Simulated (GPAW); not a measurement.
# Core-hole calculation of the O K edge in NaHO (P2_1), part 2 of 2

Aim: the near-edge shape at the O K edge of NaHO (P2_1), and what the core hole does to it.

GPAW 26.7.0; X-ray absorption from dipole matrix elements to empty bands, plane-wave PAW LDA.

So far. Step 2 (Ground state of the crystal): The mesh shows a gap of 3.42 eV, so the hole is first treated in a charged cell, without the excited electron. Step 3 (Spectrum without a core hole, O atom 3): Main maxima below 24 eV (height): 4.2 eV (1.34), 6.9 eV (2.46), 13.2 eV (1.03) and 20.9 eV (1.11). A K edge sees empty p states on the absorber.

### 5. Spectrum with FCH, O atom 3

The holes are 6.3 Å apart. In GPAW the data set carries the hole's charge, so charge=0 means a charged cell and charge=-1 a neutral one. The excited electron is left out and a uniform background balances the charge. After the field has converged, empty bands are computed with the density fixed and the dipole matrix elements are summed.

Contents of xas.py:

```python
import numpy as np
from ase import Atoms
from ase.parallel import parprint, paropen
from gpaw import GPAW, PW, FermiDirac, Mixer, MixerDif, setup_paths
from gpaw.test import gen
setup_paths.insert(0, '.')
gen('O', name='fch1s', xcname='LDA', corehole=(1, 0, 1), write_xml=True)
from gpaw.mpi import world
world.barrier()

atoms = Atoms('Na8O8H8',
    cell=[[-1.85124672, 3.3464428, -5.05565968],
     [1.85124672, 3.3464428, 5.05565968],
     [5.00049323, 0, -5.05565968]],
    scaled_positions=[[0.76457256, 0.53203079, 0.0730774],
     [0.26457256, 0.03203079, 0.0730774],
     [0.51457256, 0.78203079, 0.5730774],
     [0.01457256, 0.28203079, 0.5730774],
     [0.28203079, 0.51457256, 0.9269226],
     [0.78203079, 0.01457256, 0.9269226],
     [0.03203079, 0.76457256, 0.4269226],
     [0.53203079, 0.26457256, 0.4269226],
     [0.91855053, 0.35525218, 0.1979775],
     [0.41855053, 0.85525218, 0.1979775],
     [0.66855053, 0.60525218, 0.6979775],
     [0.16855053, 0.10525219, 0.6979775],
     [0.10525218, 0.66855053, 0.8020225],
     [0.60525218, 0.16855052, 0.8020225],
     [0.85525218, 0.91855053, 0.3020225],
     [0.35525218, 0.41855052, 0.3020225],
     [0.0603409, 0.36921304, 0.23232835],
     [0.5603409, 0.86921304, 0.23232835],
     [0.8103409, 0.61921304, 0.73232835],
     [0.3103409, 0.11921304, 0.73232835],
     [0.11921304, 0.8103409, 0.76767165],
     [0.61921304, 0.3103409, 0.76767165],
     [0.86921304, 0.0603409, 0.26767165],
     [0.36921304, 0.5603409, 0.26767165]],
    pbc=True)
atoms.calc = calc = GPAW(legacy_gpaw=True, mode=PW(500), xc='LDA', setups={8: 'fch1s'},
    kpts={'size': (3, 3, 3), 'gamma': True}, occupations=FermiDirac(0.02),
    charge=0, mixer=Mixer(0.1, 5, 50), maxiter=150,
    convergence={'density': 0.0001}, txt='scf.txt')
energy = atoms.get_potential_energy() + calc.get_reference_energy()
ef = calc.get_fermi_level()
out = dict(energy=energy, fermi=ef, forces=atoms.get_forces().tolist())
parprint(f'all-electron energy {energy:.4f} eV, Fermi level {ef:.4f} eV')
ev = np.array([[calc.get_eigenvalues(k, s) for k in range(len(calc.get_ibz_k_points()))] for s in range(calc.get_number_of_spins())])
out['homo'], out['lumo'], out['counts'] = ev[ev < ef].max(), ev[ev > ef].min(), sorted(set((ev < ef).sum((0, 2)).tolist()))
out['filled'] = (ev[:, 0] < ef).sum(1).tolist()

from ase.units import Ha
from gpaw.xas import dipole_matrix_elements
nb = int(calc.get_number_of_electrons() / 2) + 141
top, nb = nb, nb + 8 + nb // 12
nscf = calc.fixed_density(kpts={'size': (4, 4, 3), 'gamma': True}, nbands=nb,
    convergence={'bands': top, 'eigenstates': 1e-5}, maxiter=60, txt='nscf.txt')
cell = atoms.cell.array
ops = [cell.T @ U.T @ np.linalg.inv(cell.T) for U in nscf.wfs.kd.symmetry.op_scc]
filled = [56]  # bands filled in the ground state, by spin
E = np.arange(-6, 34, 0.1)
fwhm = np.interp(E, [4, 25], [0.9, 3.5])
Y, X, zero, highest = 0, 0, 1e9, 1e9
for spin in range(nscf.get_number_of_spins()):
    wfs = nscf.wfs
    A = dipole_matrix_elements(wfs.setups[8])
    eps = np.zeros((wfs.kd.nibzkpts, nb))
    d = np.zeros((3, A.shape[1], wfs.kd.nibzkpts, nb), complex)
    for kpt in wfs.kpt_u:
        if kpt.s == spin and 8 in kpt.P_ani:
            eps[kpt.k] = kpt.eps_n * Ha
            d[:, :, kpt.k] = (kpt.weight * wfs.nspins / 2) ** 0.5 * np.inner(A, kpt.P_ani[8])
    world.sum(eps)
    world.sum(d)
    T = np.einsum('amkn,bmkn->abkn', d, d.conj()).real
    T = sum(np.einsum('ai,ijkn,bj->abkn', R, T, R) for R in ops) / len(ops)
    empty = np.ones_like(eps, bool) & (np.arange(nb) >= filled[spin])
    zero, highest = min(zero, eps[empty].min()), min(highest, eps[:, top - 1].min())
    lines = [(eps, T, empty)] if spin == 0 else lines + [(eps, T, empty)]
for eps, T, empty in lines:
    f = np.einsum('aakn->akn', T).reshape(3, -1)
    x = eps.ravel() - zero
    w = np.interp(x, E, fwhm) / 2.35482
    g = np.exp(-0.5 * ((E[:, None] - x) / w) ** 2) / (w * (2 * np.pi) ** 0.5)
    Y = Y + (f * empty.ravel()) @ g.T
    X = X + (f * ~empty.ravel()) @ g.T
out.update(E=E.round(2).tolist(), xas=Y.tolist(), xes=X.tolist(), zero=zero, valid=highest - zero, nk=len(eps), nb=nb)
for i in range(0, len(E), 10):
    parprint(f'{E[i]:7.2f}', *(f'{v:10.3e}' for v in Y[:, i]))
import json
with paropen('out.json', 'w') as f:
    json.dump(out, f)
```

The run is started by

```console
$ OMP_NUM_THREADS=1 mpirun -n 4 gpaw python xas.py
```

Numbers of over 12 decimals in the logs are rounded to 6 here.

The log of the run:

```text
Input parameters:
  convergence: {density: 0.0001}
  kpts: {gamma: True,
         size: (3, 3, 3)}
  maxiter: 150
  mixer: {backend: pulay,
          beta: 0.1,
          method: separate,
          nmaxold: 5,
          weight: 50}
  mode: {ecut: 500.0,
         name: pw}
  occupations: {fixmagmom: False,
                name: fermi-dirac,
                width: 0.02}
  setups: {8: fch1s}

Initialize ...

[... PAW data sets ...]

Reference energy: -50959.297842  # eV

Spin-paired calculation

[... convergence settings ...]
Symmetries present (total): 1
  [... symmetry matrices ...]

27 k-points: 3 x 3 x 3 Monkhorst-Pack grid
14 k-points in the irreducible part of the Brillouin zone
       k-points in crystal coordinates                weights
   0:     0.00000000    0.00000000    0.00000000          1/27
   1:     0.00000000    0.00000000    0.33333333          2/27
   2:     0.00000000    0.33333333   -0.33333333          2/27
   3:     0.00000000    0.33333333    0.00000000          2/27
   4:     0.00000000    0.33333333    0.33333333          2/27
   5:     0.33333333   -0.33333333   -0.33333333          2/27
   6:     0.33333333   -0.33333333    0.00000000          2/27
   7:     0.33333333   -0.33333333    0.33333333          2/27
   8:     0.33333333    0.00000000   -0.33333333          2/27
   9:     0.33333333    0.00000000    0.00000000          2/27
          ...
  13:     0.33333333    0.33333333    0.33333333          2/27

Wave functions: Plane wave expansion
  Cutoff energy: 500.000 eV
  Number of coefficients (min, max): 5856, 5902
  Pulay-stress correction: 0.000000 eV/Ang^3 (de/decut=0.000000)
  Using FFTW library
  Wavefunction extrapolation:
    Improved wavefunction reuse through dual PAW basis

Occupation numbers: Fermi-Dirac:
  width: 0.0200  # eV

Eigensolver
   Davidson(niter=2)

Densities:
  Coarse grid: 35*35*40 grid
  Fine grid: 70*70*80 grid
  Total Charge: 1.000000

Density mixing:
  Method: separate
  Backend: pulay
  Linear mixing parameter: 0.1
  old densities: 5
  Width of damping distribution: 1.1
  Damping of long wavelength oscillations: 50

[... Hamiltonian set-up ...]
Number of atoms: 24
Number of atomic orbitals: 96
Number of bands in calculation: 72
Number of valence electrons: 112
Bands to converge: occupied

... initialized

Initializing position-dependent things.

Density initialized from atomic densities
Creating initial wave functions:
  72 bands from LCAO basis set

              O
               H  Na
               O
            HH        H
          Na O    Na O

        NaO     NaO
             Na   H  Na

         H      OH
                 O

                 Na

Atomic positions and initial magnetic moments

Positions:
   0 Na    -0.065069    4.339009   -1.545107    ( 0.0000,  0.0000,  0.0000)
   1 Na    -0.065069    0.992566   -1.545107    ( 0.0000,  0.0000,  0.0000)
   2 Na     3.360801    4.339009   -1.545107    ( 0.0000,  0.0000,  0.0000)
   3 Na     3.360801    0.992566   -1.545107    ( 0.0000,  0.0000,  0.0000)
   4 Na     5.065562    2.665788   -3.510553    ( 0.0000,  0.0000,  0.0000)
   5 Na     3.214316    2.665788   -8.566213    ( 0.0000,  0.0000,  0.0000)
   6 Na     3.490939    2.665788    1.545107    ( 0.0000,  0.0000,  0.0000)
[...]
21 H      3.266938    3.110699   -5.442639    ( 0.0000,  0.0000,  0.0000)
  22 H     -0.158932    3.110699   -5.442639    ( 0.0000,  0.0000,  0.0000)
  23 H      1.692315    3.110699   -0.386979    ( 0.0000,  0.0000,  0.0000)

Unit cell:
           periodic     x           y           z      points  spacing
  1. axis:    yes   -1.851247    3.346443   -5.055660    35     0.1576
  2. axis:    yes    1.851247    3.346443    5.055660    35     0.1576
  3. axis:    yes    5.000493    0.000000   -5.055660    40     0.1608

  Lengths:   6.339203   6.339203   7.110881
  Angles:  111.202023  68.797977 116.273121

Effective grid spacing dv^(1/3) = 0.1679

iter:   1  -147.128076
iter:   2  -142.071540   -1.06  -1.00
iter:   3  -136.040839   -1.01  -1.10
iter:   4  -135.379623   -1.88  -1.35
iter:   5  -135.236716   -2.12  -1.55
iter:   6  -135.153888   -2.37  -2.10
iter:   7  -135.140603   -3.83  -2.41
iter:   8  -135.146157c  -3.42  -2.60
iter:   9  -135.137243c  -3.58  -2.67
iter:  10  -135.137098c  -5.44  -3.24
iter:  11  -135.137088c  -5.13  -3.39
iter:  12  -135.137004c  -5.41  -3.61
iter:  13  -135.137017c  -5.97  -3.78
iter:  14  -135.136994c  -6.23  -3.91
iter:  15  -135.136992c  -7.04  -4.30c
iter:  16  -135.136992c  -8.30c -4.67c

Converged after 16 iterations.

Dipole moment: (-1.024058, -1.334092, 0.443594) |e|*Ang

Energy contributions relative to reference atoms: (reference = -50959.297842)

Kinetic:       +106.329027
Potential:     -118.566523
External:        +0.000000
XC:            -122.830991
Entropy (-ST):   -0.000000
Local:           -0.068505
SIC:             +0.000000
--------------------------
Free energy:   -135.136992
Extrapolated:  -135.136992

Showing only first 2 kpts
 Kpt  Band  Eigenvalues  Occupancy
  0    54      0.05648    2.00000
  0    55      0.17920    2.00000
  0    56      3.00910    0.00000
  0    57      6.16375    0.00000

  1    54      0.05840    2.00000
  1    55      0.17409    2.00000
  1    56      3.65897    0.00000
[...]
Fermi level: 0.66195

Gap: 2.830 eV
Transition (v -> c):
  (s=0, k=0, n=55, [0.00, 0.00, 0.00]) -> (s=0, k=0, n=56, [0.00, 0.00, 0.00])
No difference between direct/indirect transitions

Forces in eV/Ang:
  0 Na   -0.21485    0.05117    0.73319
  1 Na   -0.34011    0.01411   -0.19728
  2 Na    0.27556    0.05010   -0.07015
  3 Na    0.30162    0.01140   -0.41948
  4 Na   -0.65809    0.57275    0.24220
  5 Na   -0.62312   -0.48320    0.22693
  6 Na    0.65398    0.59558    0.09950
[...]
21 H     0.08683    0.49216    0.73459
 22 H    -0.04937   -0.16954   -0.13173
 23 H     0.05663    0.91835    0.71530
Scalar-relativistic atomic LDA calculation for O (Oxygen, Z=8)
Core hole in 1s state (1s occupation: 1.0)
300 radial gridpoints.
|------------------------------------------------|
|------------------------------------------------|
[... the atom generator's iteration count ...]

Energy contributions:
-------------------------
Kinetic:      +54.046737
XC:            -5.876031
Potential:   -102.458324
-------------------------
Total:        -54.287618

state      eigenvalue         ekin         rmax
-----------------------------------------------
1s^1.0 :   -21.731873    30.611423        0.127
2s^2.0 :    -1.594915     4.066245        0.801
2p^4.0 :    -1.067100     3.825706        0.682
-----------------------------------------------
(units: Bohr and Hartree)

Generating PAW setup
Kinetic energy of the core from tauc = 30.636371
Cutoffs:
rc(s)=1.300
rc(p)=1.130
rc(d)=1.170
rc(vbar)=1.300
rc(comp)=1.260
rc(nct)=1.300

Kinetic energy of the core states: 30.611423
Charge: 1.0
Core electrons: 1.0
Valence electrons: 6.0
Pseudo-core charge: 0.000198
Shape function alpha=6.299
Pseudo-electron charge 5.280306
state    eigenvalue         norm
--------------------------------
2s(2) :    -1.594915     1.065643
*s    :    -0.594915
2p(4) :    -1.067100     0.787205
*p    :    -0.067100
*d    :     0.000000
--------------------------------

Diagonalizing with gridspacing h=0.050

state   all-electron     PAW
-------------------------------
2s:      -1.594915    -1.596334
2p:      -1.067100    -1.073375
*d:                   -0.060686
*f:                   -0.013559
-------------------------------
all-electron energy -51094.4348 eV, Fermi level 0.6620 eV
[...]
31.00  3.581e-05  4.946e-05  3.671e-05
  32.00  3.896e-05  5.000e-05  3.925e-05
  33.00  4.092e-05  4.741e-05  3.870e-05
```

It took 4.6 min on 4 MPI ranks of Arm Neoverse V2, shared host; peak memory 0.66 GiB; 18 min of CPU time.

The O K spectrum, O atom 3, full core hole (charged cell) (energy from the lowest empty level; intensity scaled to a mean of 1 over the first 20 eV; polarised curves are means over the symmetry-equivalent atoms):

```csv
E (eV),isotropic,ε ∥ x,ε ∥ y,ε ∥ z
-2.0,0.00,0.00,0.00,0.00
-0.5,0.01,0.00,0.00,0.01
1.0,0.59,0.04,0.36,1.37
2.5,1.10,0.80,1.27,1.21
4.0,2.36,1.91,1.89,3.29
5.5,2.20,0.98,2.93,2.69
7.0,1.22,1.29,1.18,1.20
8.5,0.59,0.58,0.76,0.43
10.0,0.53,0.70,0.38,0.53
11.5,0.72,0.93,0.49,0.74
13.0,0.95,0.98,0.82,1.04
14.5,0.76,0.66,0.74,0.89
16.0,0.64,0.61,0.58,0.74
17.5,0.71,0.81,0.67,0.64
19.0,0.99,1.11,1.02,0.84
20.5,1.07,1.09,1.05,1.07
22.0,0.91,0.81,0.86,1.06
23.5,0.80,0.58,0.78,1.04
25.0,0.73,0.53,0.69,0.97
26.5,0.61,0.51,0.57,0.76
28.0,0.51,0.44,0.52,0.55
29.5,0.51,0.44,0.61,0.48
31.0,0.59,0.52,0.71,0.53
```

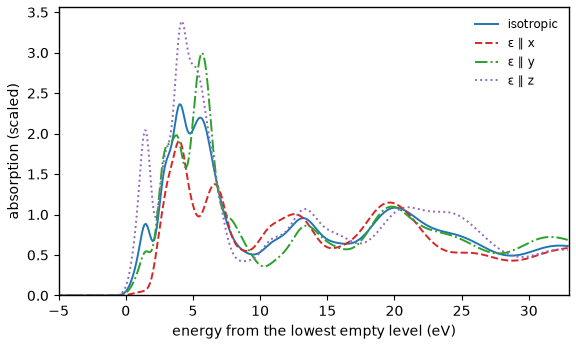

The O K edge, O atom 3, full core hole (charged cell): main maxima at 4.0, 5.5 and 20.1 eV.

Main maxima below 24 eV (height): 1.5 eV (0.88), 4.0 eV (2.36), 5.5 eV (2.20), 13.2 eV (0.96) and 20.1 eV (1.09). 

The hole costs E(hole) − E(ground) = 532.22 eV, and the lowest empty level of the hole cell on the spectrum's mesh lies at 3.01 eV, which puts the zero at 535.23 eV. One term is added: -8.83 eV, since the hole is spin-paired here and a spin-polarised one costs that much less in the free atom (computed apart). The photon energy is then 526.40 eV. The functional and the charged cell's background leave an error in such absolute values: in the free atom LDA prices this hole 4.1 eV below PBE (computed apart), and PBE is itself good to a few eV.

### 6. What the core hole does

Both curves are counted from their own zero, so only the shift of weight within the empty states shows.

```csv
E (eV),no hole,FCH
-2.0,0.00,0.00
-1.0,0.00,0.00
0.0,0.01,0.05
1.0,0.16,0.59
2.0,0.39,0.67
3.0,0.69,1.65
4.0,1.28,2.36
5.0,1.12,2.05
6.0,2.04,2.04
7.0,2.45,1.22
8.0,1.77,0.71
9.0,1.05,0.53
10.0,0.89,0.53
11.0,0.88,0.67
12.0,0.88,0.79
13.0,1.02,0.95
14.0,0.97,0.86
15.0,0.84,0.69
16.0,0.76,0.64
17.0,0.68,0.66
18.0,0.72,0.79
19.0,0.89,0.99
20.0,1.06,1.08
21.0,1.11,1.03
22.0,1.05,0.91
23.0,0.97,0.82
24.0,0.93,0.78
25.0,0.89,0.73
26.0,0.82,0.66
27.0,0.71,0.57
28.0,0.60,0.51
29.0,0.55,0.50
30.0,0.56,0.53
31.0,0.61,0.59
32.0,0.66,0.61
```

With each curve scaled to its own mean, the area from −2 to 6 eV with the hole is 8.4 against 4.5, and the centre of weight from −1 to 20 eV moves by -1.0 eV: the hole pulls the absorber's empty states down.

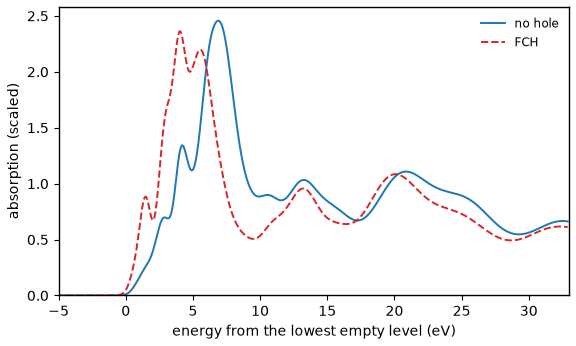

The O K edge with and without the core hole, each from its own zero; the highest intensity below 16 eV lies at 4.0 eV with the hole.

### 7. What came out

- absorber and edge: O K, atom 3 of the ground-state input (counted from 1)
- surroundings: 1 H at 0.97 Å, 3 Na at 2.30 to 2.38 Å and 2 Na at 2.46 to 2.49 Å (6-fold, site symmetry 1)
- highest intensity below 16 eV: 4.0 eV above the zero, height 2.36
- photon energy of the zero, with the added terms: 526.4 eV (raw 535.2 eV; LDA puts this hole about 4 eV below PBE, itself good to a few eV)

The O K edge of atom 3, with 1 H at 0.97 Å, 3 Na at 2.30 to 2.38 Å and 2 Na at 2.46 to 2.49 Å (6-fold, site symmetry 1), has its highest intensity of the first 16 eV at 4.0 eV above the zero, near 530 eV in photon energy (LDA puts this hole about 4 eV below PBE, itself good to a few eV), 2.4 times the mean level of the first 20 eV (Gaussian full width 0.9 eV up to 4 eV, rising linearly to 3.5 eV at 25 eV). With each curve scaled to its own mean, the area from −2 to 6 eV with the hole is 8.4 against 4.5, and the centre of weight from −1 to 20 eV moves by -1.0 eV: the hole pulls the absorber's empty states down. At the O K edge of atom 3 polarisation matters most near 5.6 eV, where the curves differ by 2.0 on this scale. The holes are only 6.3 Å apart, so the shape is probably not converged with cell size; no larger cell was run here. The mesh is coarse (0.33 Å⁻¹ between points), so small maxima may be mesh ripples. The structure is a computed Materials Project entry and may be a hypothetical form.

[Banner, clock and machine lines of the logs are left out without a mark of their own.]

[Logs are printed without paths, hosts, clocks, repeated set-up lines and the standing remarks that a program may print on its own settings, such as how far it seeks lower states.]

[Hosts, paths, dates, database ids (printed as entryN), source tags and the programs' standing remarks are cut or masked in the printed files.]

[Lists of maxima count a maximum above −3 eV only where it reaches 4 % of the highest in the window and stands out from its surroundings by 2 % of it (1.5 % where it reaches 55 %); shoulders and weaker maxima are passed over, and of the rest the first, up to two pre-edge ones and the few strongest are named.]
